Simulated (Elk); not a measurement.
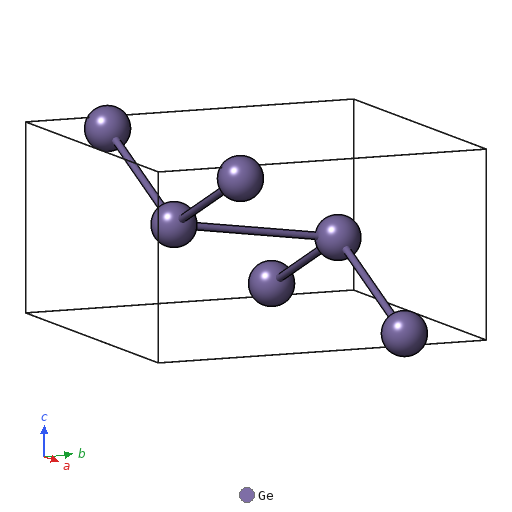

System: Ge, space group Imma (No. 74). The picture shows the conventional cell.

Starting cell:
```yaml
crystal:
  lattice:
    - [-2.49590, 2.65086, 1.43695]
    - [2.49590, -2.65086, 1.43695]
    - [2.49590, 2.65086, -1.43695]
  atoms:
    - { symbol: Ge, position: [0.31406, 0.06406, 0.25000] }
    - { symbol: Ge, position: [0.68594, 0.93594, 0.75000] }
```

Method: all-electron LAPW DFT, no spin polarisation; energies at scaled volumes of the given cell, shape and fractions fixed, counted from the fit's minimum, third-order Birch-Murnaghan fit (Elk 11.2.3 (patched build)). Level: PBEsol.

```
         setting             value
          k mesh          11×11×11
     occupations       Fermi–Dirac
  smearing width           0.05 eV
      potentials  APW+lo converged
program settings         rgkmax 10
```

What does the calculation give for the energy against volume? The volume takes the values 17.87, 18.25, 18.63, 19.01, 19.39, 19.78, 20.16 Å³/atom.

A third-order Birch–Murnaghan fit gives V0 = 18.39 Å³/atom, B0 = 79.4 GPa and B′ = 4.8. The energy is 3.75 meV/atom at volume 17.87 Å³/atom and 35.21 meV/atom at 20.16 Å³/atom; the lowest computed point is at volume 18.25 Å³/atom (0.25 meV/atom), and no other minimum shows.

```csv
volume (Å³/atom),energy (meV/atom)
17.87,3.75
18.25,0.25
18.63,0.80
19.01,4.96
19.39,12.33
19.78,22.51
20.16,35.21
```

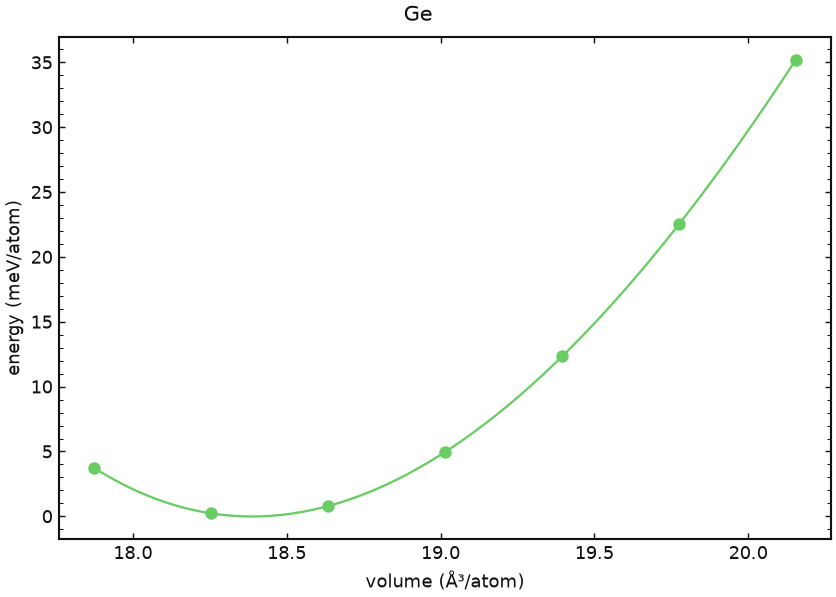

Limits of the calculation: shape and atomic fractions are frozen while scaling, which makes layered, chain and framework solids too stiff.

The PBEsol single point behind this (2 atoms in its input) needed 31 min on 2 threads of Arm Neoverse V2. The command was `OMP_NUM_THREADS=2 elk`. The host was shared with other jobs, which can slow a run.
